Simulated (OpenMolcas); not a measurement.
Run report: Mn³⁺, multiconfigurational calculation

Mn³⁺, among 4 point charges of −2 e at 1.85 Å, square (D4h), whose field is part of the energies. Computed at this level: state-averaged SS-CASPT2, IPEA shift 0.25, imaginary shift 0.1 hartree, closed shells 3s 3p correlated, active space 4 electrons in the shell 3d, basis ANO-RCC-VDZP, DKH2 scalar Hamiltonian, spin-orbit coupling by RASSI with atomic mean-field integrals (OpenMolcas).

### Input file
```
&GATEWAY
Coord
1

Mn 0.0 0.0 0.0
Basis=ANO-RCC-VDZP
Group=XYZ
NoMove
AngMom=0.0 0.0 0.0
AMFI
XField
2 Angstrom 0
1.850000 0.000000 0.000000 -2.000000
0.000000 1.850000 0.000000 -2.000000
&SEWARD
&RASSCF
FileOrb=start.orb
Symmetry=1
Spin=5
nActEl=4 0 0
Inactive=3 6
Ras2=5 0
CIRoot=5 5 1
SDav=5
CIMx=300
Iter=120 100
PrWF=0.3
OrbListing=Nothing
MaxOrb=0
>>> COPY $Project.JobIph JOB001
&RASSCF
FileOrb=start.orb
Symmetry=1
Spin=3
nActEl=4 0 0
Inactive=3 6
Ras2=5 0
CIRoot=45 45 1
SDav=45
CIMx=300
Iter=120 100
PrWF=0.3
OrbListing=Nothing
MaxOrb=0
>>> COPY $Project.JobIph JOB002
&RASSCF
FileOrb=start.orb
Symmetry=1
Spin=1
nActEl=4 0 0
Inactive=3 6
Ras2=5 0
CIRoot=50 50 1
SDav=50
CIMx=300
Iter=120 100
PrWF=0.3
OrbListing=Nothing
MaxOrb=0
>>> COPY $Project.JobIph JOB003
&RASSI
NrOfJobIphs=3 5 45 50
1 2 3 4 5
1 2 3 4 5 6 7 8 9 10 11 12 13 14 15 16 17 18 19 20 21 22 23 24 25 26 27
28 29 30 31 32 33 34 35 36 37 38 39 40 41 42 43 44 45
1 2 3 4 5 6 7 8 9 10 11 12 13 14 15 16 17 18 19 20 21 22 23 24 25 26 27
28 29 30 31 32 33 34 35 36 37 38 39 40 41 42 43 44 45 46 47 48 49 50
IphNames
JOB001
JOB002
JOB003
EJob
SpinOrbit
DIPRint=1.0
SOCoupling=1000.0
Subsets=2
Property=9
'ANGMOM' 1 'ANGMOM' 2 'ANGMOM' 3 'MLTPL  1' 1 'MLTPL  1' 2 'MLTPL  1' 3
'AMFI' 1 'AMFI' 2 'AMFI' 3
SOProperty=3
'ANGMOM' 1 'ANGMOM' 2 'ANGMOM' 3
>>> COPY JOB001 $Project.JobIph
&CASPT2
Multistate=5 1 2 3 4 5
NoMult
Frozen=2 3
IPEA=0.25
Imaginary=0.1
MaxIter=60
WThr=0.0 0.3 0.05
PrWF=0.5
NoMix
>>> COPY JOB002 $Project.JobIph
&CASPT2
Multistate=45 1 2 3 4 5 6 7 8 9 10 11 12 13 14 15 16 17 18 19 20 21 22
23 24 25 26 27 28 29 30 31 32 33 34 35 36 37 38 39 40 41 42 43 44 45
NoMult
Frozen=2 3
IPEA=0.25
Imaginary=0.1
MaxIter=60
WThr=0.0 0.3 0.05
PrWF=0.5
NoMix
>>> COPY JOB003 $Project.JobIph
&CASPT2
Multistate=50 1 2 3 4 5 6 7 8 9 10 11 12 13 14 15 16 17 18 19 20 21 22
23 24 25 26 27 28 29 30 31 32 33 34 35 36 37 38 39 40 41 42 43 44 45 46
47 48 49 50
NoMult
Frozen=2 3
IPEA=0.25
Imaginary=0.1
MaxIter=60
WThr=0.0 0.3 0.05
PrWF=0.5
NoMix
```

The file start.orb holds starting orbitals from an earlier step. A driver script formed the levels outside the program, from RASSI's spin-orbit matrix and the CASPT2 energies (for multi-state variants, the effective Hamiltonian), averaged over the components of each term or state. The log and the time are those of the CASPT2 step.

Run as:
```bash
OMP_NUM_THREADS=1 MOLCAS_MEM=1689 MOLCAS_PROJECT=a pymolcas a.inp > a.log  # once for each step of the input, in one work folder
```

### The program's output (extracts)
```
--- CASPT2 ---
Orbital specifications:
      -----------------------

      Symmetry species                           1   2
                                                ag  au
      Frozen orbitals                            2   3
      Inactive orbitals                          1   3
      Active orbitals                            5   0
      Secondary orbitals                         7  13
      Deleted orbitals                           0   0
      Number of basis functions                 15  19
Type of calculation                        SS-CASPT2
      Fock operator                              state-specific
      IPEA shift                                 0.25
      Real shift                                 0.00
      Imaginary shift                            0.10
      The input orbitals will be transformed to quasi-canonical
Reference energy:       -1162.3314350201
      E2 (Non-variational):      -0.2652950754
      Shift correction:          -0.0000881484
      E2 (Variational):          -0.2653832238
      Total energy:           -1162.5968182439
      Residual norm:              0.0000000845
      Reference weight:           0.95871
      Contributions to the CASPT2 correlation energy
      Active & Virtual Only:         -0.0348828330
      One Inactive Excited:          -0.1283329353
      Two Inactive Excited:          -0.1020793071
Reference energy:       -1162.3111099884
      E2 (Non-variational):      -0.2626957635
      Shift correction:          -0.0000799965
      E2 (Variational):          -0.2627757601
      Total energy:           -1162.5738857485
      Residual norm:              0.0000001063
      Reference weight:           0.95992
      Contributions to the CASPT2 correlation energy
      Active & Virtual Only:         -0.0332945744
      One Inactive Excited:          -0.1276566639
      Two Inactive Excited:          -0.1017445252
::    CASPT2 Root  1     Total energy:  -1162.59681824
::    CASPT2 Root  2     Total energy:  -1162.57388575
::    CASPT2 Root  3     Total energy:  -1162.52729556
::    CASPT2 Root  4     Total energy:  -1162.52729556
::    CASPT2 Root  5     Total energy:  -1162.50881261
--- CASPT2 ---
Orbital specifications:
      -----------------------

      Symmetry species                           1   2
                                                ag  au
      Frozen orbitals                            2   3
      Inactive orbitals                          1   3
      Active orbitals                            5   0
      Secondary orbitals                         7  13
      Deleted orbitals                           0   0
      Number of basis functions                 15  19
Type of calculation                        SS-CASPT2
      Fock operator                              state-specific
      IPEA shift                                 0.25
      Real shift                                 0.00
      Imaginary shift                            0.10
      The input orbitals will be transformed to quasi-canonical
Reference energy:       -1162.2212124026
      E2 (Non-variational):      -0.2752953418
      Shift correction:          -0.0001219581
      E2 (Variational):          -0.2754172998
      Total energy:           -1162.4966297024
      Residual norm:              0.0000003764
      Reference weight:           0.95448
      Contributions to the CASPT2 correlation energy
      Active & Virtual Only:         -0.0394380498
      One Inactive Excited:          -0.1352684530
      Two Inactive Excited:          -0.1005888390
Reference energy:       -1162.2212124026
      E2 (Non-variational):      -0.2752953492
      Shift correction:          -0.0001219584
      E2 (Variational):          -0.2754173075
      Total energy:           -1162.4966297101
      Residual norm:              0.0000003764
      Reference weight:           0.95448
      Contributions to the CASPT2 correlation energy
      Active & Virtual Only:         -0.0394380583
      One Inactive Excited:          -0.1352684518
      Two Inactive Excited:          -0.1005888390
::    CASPT2 Root  1     Total energy:  -1162.49662970
::    CASPT2 Root  2     Total energy:  -1162.49662971
::    CASPT2 Root  3     Total energy:  -1162.49353891
::    CASPT2 Root  4     Total energy:  -1162.49254275
::    CASPT2 Root  5     Total energy:  -1162.48433099
::    CASPT2 Root  6     Total energy:  -1162.48433099
::    CASPT2 Root  7     Total energy:  -1162.48169557
::    CASPT2 Root  8     Total energy:  -1162.48256960
::    CASPT2 Root  9     Total energy:  -1162.47021576
::    CASPT2 Root 10     Total energy:  -1162.47426202
::    CASPT2 Root 11     Total energy:  -1162.47426202
::    CASPT2 Root 12     Total energy:  -1162.46599402
::    CASPT2 Root 13     Total energy:  -1162.46775624
::    CASPT2 Root 14     Total energy:  -1162.45832522
::    CASPT2 Root 15     Total energy:  -1162.45832519
::    CASPT2 Root 16     Total energy:  -1162.45827947
::    CASPT2 Root 17     Total energy:  -1162.45022838
::    CASPT2 Root 18     Total energy:  -1162.44153787
::    CASPT2 Root 19     Total energy:  -1162.44153785
::    CASPT2 Root 20     Total energy:  -1162.43484488
::    CASPT2 Root 21     Total energy:  -1162.43199940
::    CASPT2 Root 22     Total energy:  -1162.43199940
::    CASPT2 Root 23     Total energy:  -1162.42968499
::    CASPT2 Root 24     Total energy:  -1162.42775813
::    CASPT2 Root 25     Total energy:  -1162.41639181
::    CASPT2 Root 26     Total energy:  -1162.41639181
::    CASPT2 Root 27     Total energy:  -1162.39571603
::    CASPT2 Root 28     Total energy:  -1162.40067833
::    CASPT2 Root 29     Total energy:  -1162.39922193
::    CASPT2 Root 30     Total energy:  -1162.39922192
--- CASPT2 ---
Orbital specifications:
      -----------------------

      Symmetry species                           1   2
                                                ag  au
      Frozen orbitals                            2   3
      Inactive orbitals                          1   3
      Active orbitals                            5   0
      Secondary orbitals                         7  13
      Deleted orbitals                           0   0
      Number of basis functions                 15  19
Type of calculation                        SS-CASPT2
      Fock operator                              state-specific
      IPEA shift                                 0.25
      Real shift                                 0.00
      Imaginary shift                            0.10
      The input orbitals will be transformed to quasi-canonical
Reference energy:       -1162.1722702109
      E2 (Non-variational):      -0.2770871936
      Shift correction:          -0.0001488746
      E2 (Variational):          -0.2772360681
      Total energy:           -1162.4495062790
      Residual norm:              0.0000005293
      Reference weight:           0.95334
      Contributions to the CASPT2 correlation energy
      Active & Virtual Only:         -0.0382479931
      One Inactive Excited:          -0.1425408701
      Two Inactive Excited:          -0.0962983304
Reference energy:       -1162.1705972145
      E2 (Non-variational):      -0.2764709905
      Shift correction:          -0.0001316328
      E2 (Variational):          -0.2766026234
      Total energy:           -1162.4471998378
      Residual norm:              0.0000003699
      Reference weight:           0.95407
      Contributions to the CASPT2 correlation energy
      Active & Virtual Only:         -0.0375639898
      One Inactive Excited:          -0.1428426289
      Two Inactive Excited:          -0.0960643718
::    CASPT2 Root  1     Total energy:  -1162.44950628
::    CASPT2 Root  2     Total energy:  -1162.44719984
::    CASPT2 Root  3     Total energy:  -1162.44719984
::    CASPT2 Root  4     Total energy:  -1162.44492446
::    CASPT2 Root  5     Total energy:  -1162.43336712
::    CASPT2 Root  6     Total energy:  -1162.43195422
::    CASPT2 Root  7     Total energy:  -1162.42803352
::    CASPT2 Root  8     Total energy:  -1162.42803352
::    CASPT2 Root  9     Total energy:  -1162.42846922
::    CASPT2 Root 10     Total energy:  -1162.43227751
::    CASPT2 Root 11     Total energy:  -1162.42804156
::    CASPT2 Root 12     Total energy:  -1162.42804156
::    CASPT2 Root 13     Total energy:  -1162.42769891
::    CASPT2 Root 14     Total energy:  -1162.42729076
::    CASPT2 Root 15     Total energy:  -1162.40406385
::    CASPT2 Root 16     Total energy:  -1162.40788269
::    CASPT2 Root 17     Total energy:  -1162.40788268
::    CASPT2 Root 18     Total energy:  -1162.38740943
::    CASPT2 Root 19     Total energy:  -1162.38439761
::    CASPT2 Root 20     Total energy:  -1162.38439761
::    CASPT2 Root 21     Total energy:  -1162.38444067
::    CASPT2 Root 22     Total energy:  -1162.36865837
::    CASPT2 Root 23     Total energy:  -1162.37475766
::    CASPT2 Root 24     Total energy:  -1162.35922668
::    CASPT2 Root 25     Total energy:  -1162.36386921
::    CASPT2 Root 26     Total energy:  -1162.36386921
::    CASPT2 Root 27     Total energy:  -1162.37055207
::    CASPT2 Root 28     Total energy:  -1162.35425669
::    CASPT2 Root 29     Total energy:  -1162.35050646
::    CASPT2 Root 30     Total energy:  -1162.34433996
```

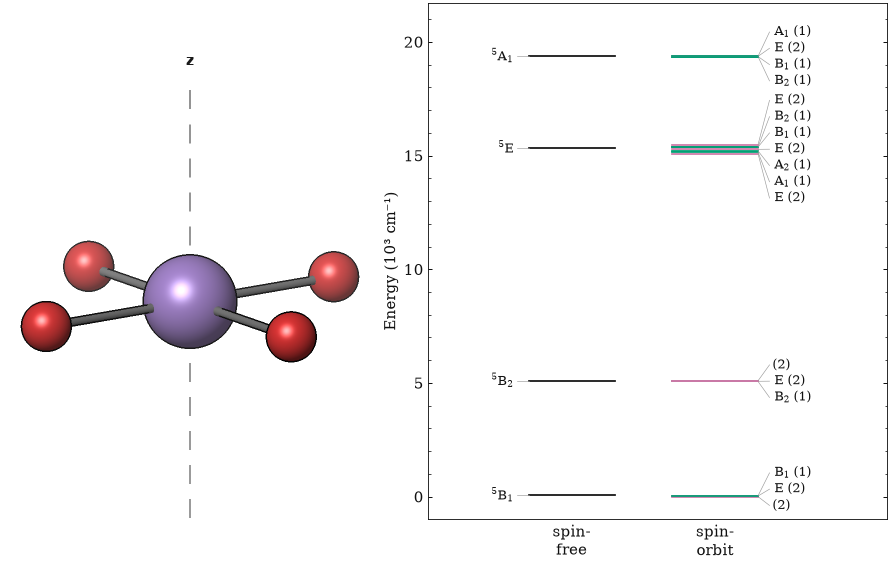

*Mn³⁺ (3d⁴) among 4 point charges of −2 e at 1.85 Å, arranged as: square (D4h), with its levels. Labels give the representation in O, Td, D4 or D3 as the site allows (double group for half-integer spin) where it could be assigned and, in brackets, the degeneracy; spin-free states, where drawn, share the zero of the spin-orbit levels.*

The ground level is doubly degenerate, 100 % from states of spin multiplicity 5. Its principal g values are 0.00, 0.00 and 7.37, easy-axis. The next level lies at 27 cm⁻¹ (E). The lowest spin-free state is ⁵B₁, from the free-ion D term; of the same spin there follow at 5,030 cm⁻¹ (⁵B₂), 15,300 cm⁻¹ (⁵E) and 19,300 cm⁻¹ (⁵A₁) above it.

### Key numbers

| quantity | value |
| --- | --- |
| outcome | converged |
| energy of the lowest spin-free term | −1162.59682 hartree |
| energy of the lowest spin-orbit level | −1162.59707 hartree |
| CASPT2 correlation energy | −0.2654 hartree |
| largest spread among components of a term | 0.0 cm⁻¹ |
| lowest reference weight | 0.947 |
| hardware | 1 thread of AMD EPYC (Zen 5), 24 GiB of memory available, shared host |
| wall time | 3.4 s |
| peak memory | 0.35 GiB |

### Remarks

Limits: point charges lack covalency, field too small at true ligand charges; small active space favours high spin, ground spin may be wrong.
